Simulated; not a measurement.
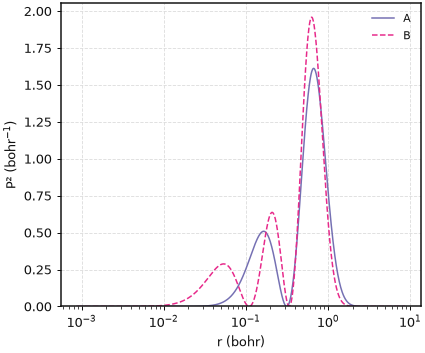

System: La²⁺ (Z = 57, 55 electrons), configuration [Xe] 5d1. Computed with the in-house radial solver: scalar-relativistic Kohn-Sham, PBE, spin-unpolarised, spherical densities, finite nucleus.

The plot shows the radial probability densities P² of 4p and 4d.

**Which curve belongs to which orbital?**

A is 4d; B is 4p. 4p: outer maximum at 0.635 bohr, ⟨r⟩ = 0.693 bohr, 2 nodes, eigenvalue −212.7 eV; 4d: outer maximum at 0.672 bohr, ⟨r⟩ = 0.767 bohr, 1 node, eigenvalue −116.6 eV.

Time and hardware: the run behind this took 0.16 s of wall time on one thread (processor not recorded).
